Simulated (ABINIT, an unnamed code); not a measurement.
# GaAs (F-43m): G0W0 with ABINIT, start to end, part 2 of 3

Aim: the G0W0 gap of GaAs (F-43m) on PBE, step by step.

ABINIT 10.8.3; PBE and many-body steps on it, plane waves. Known limits of the many-body steps: not at the basis limit; screening runs away on this mesh; no spin-orbit coupling; coarse k mesh.

So far. Step 2 (Ground state): The gap is direct, at Γ.

### 3. Bands along the symmetry lines

Level of this step: DFT, PBE, plane waves, norm-conserving pseudopotentials (ABINIT).

Levels along a band path, at the cheap level, show where the edges lie and whether the meshes to come will hold them.

run.abi

```
acell 3*1.0 Angstrom
rprim 
  0.000000000000 2.826850000000 2.826850000000
  2.826850000000 0.000000000000 2.826850000000
  2.826850000000 2.826850000000 0.000000000000
ntypat 2
znucl 31 33
natom 2
typat 1 2
xred 
  0.000000000000 0.000000000000 0.000000000000
  0.250000000000 0.250000000000 0.250000000000
pp_dirpath "pseudos"
pseudos "Ga.upf, As.upf"
ecut 45
iscf -2
irdden 1
kptopt 0
nkpt 50
kpt 
  0.00000000 0.00000000 0.00000000
  -0.06250000 -0.06250000 0.00000000
  -0.12500000 -0.12500000 0.00000000
  -0.18750000 -0.18750000 0.00000000
  -0.25000000 -0.25000000 0.00000000
  -0.31250000 -0.31250000 0.00000000
  -0.37500000 -0.37500000 0.00000000
  -0.43750000 -0.43750000 0.00000000
  -0.50000000 -0.50000000 0.00000000
  -0.48437500 -0.48437500 0.03125000
  -0.46875000 -0.46875000 0.06250000
  -0.45312500 -0.45312500 0.09375000
  -0.43750000 -0.43750000 0.12500000
  -0.42187500 -0.42187500 0.15625000
  -0.40625000 -0.40625000 0.18750000
  -0.39062500 -0.39062500 0.21875000
  -0.37500000 -0.37500000 0.25000000
  -0.37500000 0.00000000 0.37500000
  -0.32812500 0.00000000 0.32812500
  -0.28125000 0.00000000 0.28125000
  -0.23437500 0.00000000 0.23437500
  -0.18750000 0.00000000 0.18750000
  -0.14062500 0.00000000 0.14062500
  -0.09375000 0.00000000 0.09375000
  -0.04687500 0.00000000 0.04687500
  0.00000000 0.00000000 0.00000000
  0.00000000 0.00000000 0.06250000
  0.00000000 0.00000000 0.12500000
  0.00000000 0.00000000 0.18750000
  0.00000000 0.00000000 0.25000000
  0.00000000 0.00000000 0.31250000
  0.00000000 0.00000000 0.37500000
  0.00000000 0.00000000 0.43750000
  -0.00000000 -0.00000000 0.50000000
  -0.06250000 -0.03125000 0.46875000
  -0.12500000 -0.06250000 0.43750000
  -0.18750000 -0.09375000 0.40625000
  -0.25000000 -0.12500000 0.37500000
  -0.31250000 -0.15625000 0.34375000
  -0.37500000 -0.18750000 0.31250000
  -0.43750000 -0.21875000 0.28125000
  -0.50000000 -0.25000000 0.25000000
  -0.50000000 -0.28125000 0.21875000
  -0.50000000 -0.31250000 0.18750000
  -0.50000000 -0.34375000 0.15625000
  -0.50000000 -0.37500000 0.12500000
  -0.50000000 -0.40625000 0.09375000
  -0.50000000 -0.43750000 0.06250000
  -0.50000000 -0.46875000 0.03125000
  -0.50000000 -0.50000000 0.00000000
istwfk *1
nband 29
nbdbuf 2
tolwfr 1e-08
nstep 40
prtwf 0
prtvol 0
indata_prefix "in"
outdata_prefix "out"
tmpdata_prefix "tmp"
```

On the command line:

```sh
$ OMP_NUM_THREADS=1 mpirun -n 4 abinit run.abi > log
```

Numbers of over 12 decimals in the logs are rounded to 6 here.

Output:

```text
.Version 10.8.3 of ABINIT. v10.8.2 released Aug 2026.

 Symmetries : space group F-4 3 m (#216); Bravais cF (face-center cubic)
[... echo of the input left out ...]
== DATASET  1 ==================================================================
-   mpi_nproc: 4, omp_nthreads: 1 (-1 if OMP is not activated)

--- !DatasetInfo
iteration_state: {dtset: 1, }
dimensions: {natom: 2, nkpt: 50, mband: 29, nsppol: 1, nspinor: 1, nspden: 1, mpw: 4477, }
cutoff_energies: {ecut:  45.0, pawecutdg:  -1.0, }
electrons: {nelect:   4.40000000E+01, charge:   0.00000000E+00, occopt:   1.00000000E+00, tsmear:   1.00000000E-02, }

 Real(R)+Recip(G) space primitive vectors, cartesian coordinates (Bohr,Bohr^-1):
 R(1)=  0.0000000  5.3419723  5.3419723  G(1)= -0.0935984  0.0935984  0.0935984
 R(2)=  5.3419723  0.0000000  5.3419723  G(2)=  0.0935984 -0.0935984  0.0935984
 R(3)=  5.3419723  5.3419723  0.0000000  G(3)=  0.0935984  0.0935984 -0.0935984
 Unit cell volume ucvol=  3.0488418E+02 bohr^3
 Angles (23,13,12)=  6.00000000E+01  6.00000000E+01  6.00000000E+01 degrees

 getcut: wavevector=  0.0000  0.0000  0.0000  ngfft=  48  48  48
         ecut(hartree)=     45.000   => boxcut(ratio)=   2.10404

--- Pseudopotential description ------------------------------------------------
- Ga Generated using ONCVPSP code by D. R. Hamann
- 31.00000  21.00000  171031                  znucl, zion, pspdat
12 -101130 2 -1 1902                          pspcod,pspxc,lmax,lloc,mmax
     nproj     2     2     2
  pspatm : epsatm=   21.85474337
         --- l  ekb(1:nproj) -->
             0    4.962806   -1.220223
             1   -5.679278   -1.350476
             2  -10.596651   -3.839775
 pspatm: atomic psp has been read  and splines computed

- As Generated using ONCVPSP code by D. R. Hamann
- 33.00000  23.00000  171031                  znucl, zion, pspdat
12 -101130 2 -1 1358                          pspcod,pspxc,lmax,lloc,mmax
     nproj     2     2     2
  pspatm : epsatm=   24.77333152
         --- l  ekb(1:nproj) -->
[...]
pspatm: atomic psp has been read  and splines computed

--------------------------------------------------------------------------------

================================================================================
 prteigrs : about to open file out_EIG
 Non-SCF case, kpt    1 (  0.00000  0.00000  0.00000), residuals and eigenvalues=
  7.95E-09  4.10E-09  8.72E-10  4.22E-09  1.87E-09  2.51E-09  6.84E-09  4.92E-09
  4.52E-09  6.80E-09  5.31E-09  1.63E-09  2.65E-09  3.05E-09  6.31E-09  5.72E-09
  3.83E-09  3.66E-09  7.04E-09  2.25E-09  2.99E-09  6.38E-09  8.69E-09  9.63E-09
  3.50E-09  7.40E-09  6.12E-09  1.08E-06  2.68E-05
 -6.5841E+00 -5.0788E+00 -4.5024E+00 -4.5024E+00 -4.5024E+00 -3.2656E+00
 -3.2656E+00 -3.2656E+00 -1.0842E+00 -1.0842E+00 -1.0842E+00 -1.0838E+00
 -1.0838E+00 -3.3685E-01 -3.3685E-01 -3.3685E-01 -3.3402E-01 -3.3402E-01
[...]
1.73E-09  1.85E-09  3.51E-09  1.38E-07  1.65E-05
[...]
Non-SCF case, kpt    3 ( -0.12500 -0.12500  0.00000), residuals and eigenvalues=
[...]
Non-SCF case, kpt   49 ( -0.50000 -0.46875  0.03125), residuals and eigenvalues=
[...]
Non-SCF case, kpt   50 ( -0.50000 -0.50000  0.00000), residuals and eigenvalues=
[...]
-1.0837E+00 -3.4072E-01 -3.3464E-01 -3.3464E-01 -3.3460E-01 -3.3301E-01
 -1.6768E-01 -4.2359E-02  1.0989E-01  1.0989E-01  2.6225E-01  2.6928E-01
[...]
--- !ResultsGS
iteration_state: {dtset: 1, }
comment   : Summary of ground state results
lattice_vectors:
- [  0.0000000,   5.3419723,   5.3419723, ]
- [  5.3419723,   0.0000000,   5.3419723, ]
- [  5.3419723,   5.3419723,   0.0000000, ]
lattice_lengths: [   7.55469,    7.55469,    7.55469, ]
lattice_angles: [ 60.000,  60.000,  60.000, ] # degrees, (23, 13, 12)
lattice_volume:   3.0488418E+02
convergence: {deltae:  0.000E+00, res2:  0.000E+00, residm:  9.967E-09, diffor:  0.000E+00, }
etotal    :  -5.53587247E+02
entropy   :   0.00000000E+00
fermie    :   2.08235878E-01
cartesian_stress_tensor: null
pressure_GPa: null
xred      :
- [  0.0000E+00,   0.0000E+00,   0.0000E+00, Ga]
- [  2.5000E-01,   2.5000E-01,   2.5000E-01, As]
cartesian_forces: null
force_length_stats: {min: null, max: null, mean: null, }

 Integrated electronic density in atomic spheres:
 ------------------------------------------------
 Atom  Sphere_radius  Integrated_density
[...]
================================================================================

 ----iterations are completed or convergence reached----

 Mean square residual over all n,k,spin=   48.042E-10; max=  99.673E-10
 reduced coordinates (array xred) for    2 atoms
       0.000000000000      0.000000000000      0.000000000000
       0.250000000000      0.250000000000      0.250000000000

 cartesian coordinates (angstrom) at end:
    1      0.000000     0.000000     0.000000
    2      1.413425     1.413425     1.413425
 length scales=  1.889726125908  1.889726125908  1.889726125908 bohr
              =  1.000000000000  1.000000000000  1.000000000000 angstroms
 prteigrs : about to open file out_EIG
 Eigenvalues (hartree) for nkpt=  50  k points:
 kpt#   1, nband= 29, wtk=  1.00000, kpt=  0.0000  0.0000  0.0000 (reduced coord)
[...]
kpt#   2, nband= 29, wtk=  1.00000, kpt= -0.0625 -0.0625  0.0000 (reduced coord)
[...]
kpt#   3, nband= 29, wtk=  1.00000, kpt= -0.1250 -0.1250  0.0000 (reduced coord)
[...]
kpt#  49, nband= 29, wtk=  1.00000, kpt= -0.5000 -0.4687  0.0313 (reduced coord)
[...]
0.57609    0.57670    0.61192    0.68199    0.70271
 kpt#  50, nband= 29, wtk=  1.00000, kpt= -0.5000 -0.5000  0.0000 (reduced coord)
[...]
-1.08414   -1.08402   -1.08402   -1.08377   -1.08368   -0.34072   -0.33464   -0.33464
  -0.33460   -0.33301   -0.16768   -0.04236    0.10989    0.10989    0.26225    0.26928
   0.58231    0.58231    0.61197    0.69814    0.70285

== END DATASET(S) ==============================================================
================================================================================

 -outvars: echo values of variables after computation  --------
            nband          29
             nkpt          50
          spgroup         216
 [... the other variables as echoed above ...]

 Calculation completed.
```

The job ended (4 MPI ranks of Arm Neoverse V2, shared host).

This step gave:

```yaml
gap: 0.5078 eV
k_of_the_valence_top: 0, 0, 0
k_of_the_conduction_bottom: 0, 0, 0
least_direct_gap: 0.5078 eV
```

The gap is 0.508 eV, as in the run before at this level.

Electronic bands along the path, in eV, zero at the top of the highest filled band:

```
    point  band 19  band 20  band 21  band 22  band 23  band 24  band 25  band 26
        Γ   -12.73     0.00     0.00     0.00     0.51     3.74     3.74     3.74
        X   -10.23    -6.82    -2.68    -2.68     1.47     1.66    10.18    10.18
        U   -10.27    -6.63    -3.86    -2.26     1.97     4.64     7.96     8.07
jump to K   -10.27    -6.63    -3.86    -2.26     1.97     4.64     7.96     8.07
        Γ   -12.73     0.00     0.00     0.00     0.51     3.74     3.74     3.74
        L   -10.97    -6.64    -1.14    -1.14     1.00     4.65     4.65     7.76
        W   -10.17    -6.63    -3.53    -3.34     4.62     4.73     5.42     6.05
        X   -10.23    -6.82    -2.68    -2.68     1.47     1.66    10.18    10.18
```

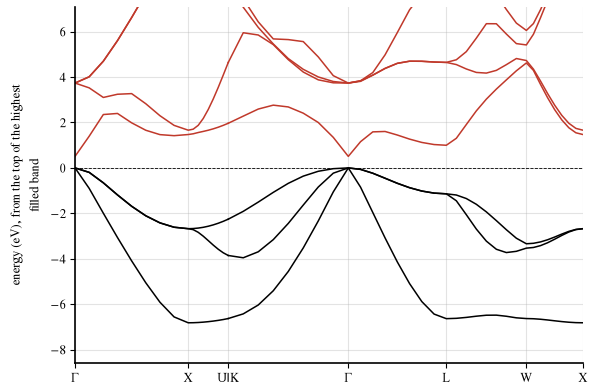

Electronic bands along the path; lines of filled and empty bands in two colours.

### 4. Empty states on the mesh, 4×4×4 mesh, 68 bands

The sums over transitions need many empty states on a uniform mesh; this step solves for them.

run.abi

```
acell 3*1.0 Angstrom
rprim 
  0.000000000000 2.826850000000 2.826850000000
  2.826850000000 0.000000000000 2.826850000000
  2.826850000000 2.826850000000 0.000000000000
ntypat 2
znucl 31 33
natom 2
typat 1 2
xred 
  0.000000000000 0.000000000000 0.000000000000
  0.250000000000 0.250000000000 0.250000000000
pp_dirpath "pseudos"
pseudos "Ga.upf, As.upf"
ecut 45
ngkpt 4 4 4
nshiftk 1
shiftk 0 0 0
kptopt 1
chksymbreak 0
iscf -2
irdden 1
istwfk *1
nband 68
nbdbuf 6
tolwfr 1e-09
nstep 60
prtvol 0
indata_prefix "in"
outdata_prefix "out"
tmpdata_prefix "tmp"
```

Output:

```text
.Version 10.8.3 of ABINIT. v10.8.2 released Aug 2026.

 Symmetries : space group F-4 3 m (#216); Bravais cF (face-center cubic)
[... echo of the input left out ...]
== DATASET  1 ==================================================================
-   mpi_nproc: 4, omp_nthreads: 1 (-1 if OMP is not activated)

--- !DatasetInfo
iteration_state: {dtset: 1, }
dimensions: {natom: 2, nkpt: 8, mband: 68, nsppol: 1, nspinor: 1, nspden: 1, mpw: 4477, }
cutoff_energies: {ecut:  45.0, pawecutdg:  -1.0, }
electrons: {nelect:   4.40000000E+01, charge:   0.00000000E+00, occopt:   1.00000000E+00, tsmear:   1.00000000E-02, }

 Real(R)+Recip(G) space primitive vectors, cartesian coordinates (Bohr,Bohr^-1):
 R(1)=  0.0000000  5.3419723  5.3419723  G(1)= -0.0935984  0.0935984  0.0935984
 R(2)=  5.3419723  0.0000000  5.3419723  G(2)=  0.0935984 -0.0935984  0.0935984
 R(3)=  5.3419723  5.3419723  0.0000000  G(3)=  0.0935984  0.0935984 -0.0935984
 Unit cell volume ucvol=  3.0488418E+02 bohr^3
 Angles (23,13,12)=  6.00000000E+01  6.00000000E+01  6.00000000E+01 degrees

 getcut: wavevector=  0.0000  0.0000  0.0000  ngfft=  48  48  48
         ecut(hartree)=     45.000   => boxcut(ratio)=   2.10404

--- Pseudopotential description ------------------------------------------------
- Ga Generated using ONCVPSP code by D. R. Hamann
- 31.00000  21.00000  171031                  znucl, zion, pspdat
12 -101130 2 -1 1902                          pspcod,pspxc,lmax,lloc,mmax
     nproj     2     2     2
  pspatm : epsatm=   21.85474337
         --- l  ekb(1:nproj) -->
             0    4.962806   -1.220223
             1   -5.679278   -1.350476
             2  -10.596651   -3.839775
 pspatm: atomic psp has been read  and splines computed

- As Generated using ONCVPSP code by D. R. Hamann
- 33.00000  23.00000  171031                  znucl, zion, pspdat
12 -101130 2 -1 1358                          pspcod,pspxc,lmax,lloc,mmax
     nproj     2     2     2
  pspatm : epsatm=   24.77333152
         --- l  ekb(1:nproj) -->
[...]
pspatm: atomic psp has been read  and splines computed

--------------------------------------------------------------------------------

================================================================================
 prteigrs : about to open file out_EIG
 Non-SCF case, kpt    1 (  0.00000  0.00000  0.00000), residuals and eigenvalues=
  4.27E-10  8.42E-10  2.04E-10  2.43E-10  2.35E-10  4.34E-10  4.59E-10  4.14E-10
  4.44E-10  1.59E-10  1.61E-10  2.08E-10  5.78E-10  6.48E-10  5.05E-10  7.15E-10
  1.87E-10  3.36E-10  3.47E-10  5.10E-10  3.83E-10  6.06E-10  6.33E-10  2.00E-10
[...]
3.65E-10  3.66E-10  1.08E-08  3.23E-08
 -6.5841E+00 -5.0788E+00 -4.5024E+00 -4.5024E+00 -4.5024E+00 -3.2656E+00
 -3.2656E+00 -3.2656E+00 -1.0842E+00 -1.0842E+00 -1.0842E+00 -1.0838E+00
 -1.0838E+00 -3.3685E-01 -3.3685E-01 -3.3685E-01 -3.3402E-01 -3.3402E-01
[...]
1.7036E+00  1.7036E+00  1.7036E+00  1.7349E+00  1.7349E+00  1.7349E+00
  1.7685E+00  1.7685E+00  1.7685E+00  1.7940E+00  1.7940E+00  1.7940E+00
  1.8049E+00  1.8049E+00
 prteigrs : prtvol=0 or 1, do not print more k-points.

--- !ResultsGS
iteration_state: {dtset: 1, }
comment   : Summary of ground state results
lattice_vectors:
- [  0.0000000,   5.3419723,   5.3419723, ]
- [  5.3419723,   0.0000000,   5.3419723, ]
- [  5.3419723,   5.3419723,   0.0000000, ]
lattice_lengths: [   7.55469,    7.55469,    7.55469, ]
lattice_angles: [ 60.000,  60.000,  60.000, ] # degrees, (23, 13, 12)
lattice_volume:   3.0488418E+02
convergence: {deltae:  0.000E+00, res2:  0.000E+00, residm:  9.917E-10, diffor:  0.000E+00, }
etotal    :  -5.53587247E+02
entropy   :   0.00000000E+00
fermie    :   2.08235878E-01
cartesian_stress_tensor: null
pressure_GPa: null
xred      :
- [  0.0000E+00,   0.0000E+00,   0.0000E+00, Ga]
- [  2.5000E-01,   2.5000E-01,   2.5000E-01, As]
cartesian_forces: null
force_length_stats: {min: null, max: null, mean: null, }

 Integrated electronic density in atomic spheres:
 ------------------------------------------------
 Atom  Sphere_radius  Integrated_density
[...]
================================================================================

 ----iterations are completed or convergence reached----

 Mean square residual over all n,k,spin=   43.506E-11; max=  99.169E-11
 reduced coordinates (array xred) for    2 atoms
       0.000000000000      0.000000000000      0.000000000000
       0.250000000000      0.250000000000      0.250000000000

 cartesian coordinates (angstrom) at end:
    1      0.000000     0.000000     0.000000
    2      1.413425     1.413425     1.413425
 length scales=  1.889726125908  1.889726125908  1.889726125908 bohr
              =  1.000000000000  1.000000000000  1.000000000000 angstroms
 prteigrs : about to open file out_EIG
 Eigenvalues (hartree) for nkpt=   8  k points:
 kpt#   1, nband= 68, wtk=  0.01563, kpt=  0.0000  0.0000  0.0000 (reduced coord)
[...]
1.67552    1.69905    1.69905    1.70085    1.70085    1.70085    1.70364    1.70364
   1.70364    1.73489    1.73489    1.73489    1.76848    1.76848    1.76848    1.79404
   1.79404    1.79404    1.80494    1.80494
 prteigrs : prtvol=0 or 1, do not print more k-points.

== END DATASET(S) ==============================================================
================================================================================

 -outvars: echo values of variables after computation  --------
            nband          68
             nkpt           8
          spgroup         216
 [... the other variables as echoed above ...]

 Calculation completed.
```

This step gave:

* gap: 0.5078 eV
* k of the valence top: 0, 0, 0
* k of the conduction bottom: 0, 0, 0
* least direct gap: 0.5078 eV
* k points computed: 8
* lowest point of the top converged band, above the valence top: 42.46 eV

On this mesh the gap is 0.508 eV.

### 5. Screening, 4×4×4 mesh, 62 bands, screening to 119.7 eV

The RPA dielectric matrix is built and inverted for each q.

This step: RPA screening on PBE, plane waves, norm-conserving pseudopotentials.

run.abi: that of step 4 with these lines changed.

```diff
@@ -20,10 +20,11 @@
 chksymbreak 0
-iscf -2
-irdden 1
 istwfk *1
-nband 68
-nbdbuf 6
-tolwfr 1e-09
-nstep 60
-prtvol 0
+occopt 1
+irdwfk 1
+optdriver 3
+nband 62
+ecuteps 4.4
+inclvkb 2
+awtr 1
+symchi 1
 indata_prefix "in"
```

Output:

```text
.Version 10.8.3 of ABINIT. v10.8.2 released Aug 2026.

 Symmetries : space group F-4 3 m (#216); Bravais cF (face-center cubic)
[... echo of the input left out ...]
== DATASET  1 ==================================================================
-   mpi_nproc: 4, omp_nthreads: 1 (-1 if OMP is not activated)

--- !DatasetInfo
iteration_state: {dtset: 1, }
dimensions: {natom: 2, nkpt: 8, mband: 62, nsppol: 1, nspinor: 1, nspden: 1, mpw: 4477, }
cutoff_energies: {ecut:  45.0, pawecutdg:  -1.0, }
electrons: {nelect:   4.40000000E+01, charge:   0.00000000E+00, occopt:   1.00000000E+00, tsmear:   1.00000000E-02, }

 SCREENING: Calculation of the susceptibility and dielectric matrices

 Based on a program developped by R.W. Godby, V. Olevano, G. Onida, and L. Reining.
 Incorporated in ABINIT by V. Olevano, G.-M. Rignanese, and M. Torrent.
.Using double precision arithmetic ; gwpc =  8

[... cell and pseudopotentials left out ...]
--------------------------------------------------------------------------------

 ==== K-mesh for the wavefunctions ====
 Number of points in the irreducible wedge :     8
[... list of points left out ...]
 Together with 24 symmetry operations and time-reversal symmetry
 yields    64 points in the full Brillouin Zone.

 ==== Q-mesh for the screening function ====
 Number of points in the irreducible wedge :     8
[... list of points left out ...]
 Together with 24 symmetry operations and time-reversal symmetry
 yields    64 points in the full Brillouin Zone.

 setmesh: FFT mesh size selected  =    30x   30x   30
          total number of points  =        27000

 vcoul_init : cutoff-mode = AUXILIARY_FUNCTION
 q-points for optical limit:   1
     1)      0.000010    0.000020    0.000030

- screening: taking advantage of time-reversal symmetry
- Maximum band index for partially occupied states nbvw = 22
- Remaining bands to be divided among processors   nbcw = 40
- Number of bands treated by each node ~10

 Number of electrons calculated from density =   44.0000; Expected =   44.0000
 average of density, n =  0.144317
 r_s =    1.1827
 omega_plasma =   36.6450 [eV]

 calculating chi0 at frequencies [eV] :
  1    0.000000E+00    0.000000E+00
  2    0.000000E+00    3.664498E+01

--------------------------------------------------------------------------------
  q-point number  1        q = ( 0.000000, 0.000000, 0.000000) [r.l.u.]
--------------------------------------------------------------------------------
[... chi0 elements left out ...]
 For q-point:  0.000010 0.000020 0.000030
  dielectric constant = 139.9032
  dielectric constant without local fields = 149.5390

  Average fulfillment of the sum rule on Im[epsilon] for q-point    1 :     22.12  [%]
[... wings left out ...]
  q-point number  2        q = ( 0.250000, 0.000000, 0.000000) [r.l.u.]
--------------------------------------------------------------------------------
[... chi0 elements left out ...]
  Average fulfillment of the sum rule on Im[epsilon] for q-point    2 :     27.13  [%]

 [... 6 further q-points ...]
```

Hardware: 4 MPI ranks.

This step gave:

| Quantity | Value |
| --- | --- |
| ε∞ with local fields, on this mesh, along the program's q direction | 139.9 |
| the same without local fields | 149.5 |
| plasma frequency | 36.65 eV |
| plane waves in the screening matrix | 137 |

Local fields lower ε∞ by 6 %. The value itself is an artefact of the mesh, where one narrow direct gap carries too much weight.

(Continued in part 3 of 3.)

[Paths, hosts, dates, memory and timing lines, banners, echoed tables and standing remarks are left out of the program output.]

[Logs are printed without paths, hosts, clocks, repeated set-up lines and the standing remarks that a program may print on its own settings, such as how far it seeks lower states.]

[Runs of the session that timed out or met a known fault of the program may be left out.]

[Hosts, paths, dates, database ids (printed as entryN), source tags and the programs' standing remarks are cut or masked in the printed files.]

[G0W0 gaps are taken among the corrected bands and points alone; a level outside them can change the order at an edge.]

[Where the unnamed code stands beside ABINIT at settings called matched, ABINIT's density can come from a denser mesh and the files from another edition; pairs whose starting gaps differed by over 0.03 eV were left out, so agreement reads better than it is.]
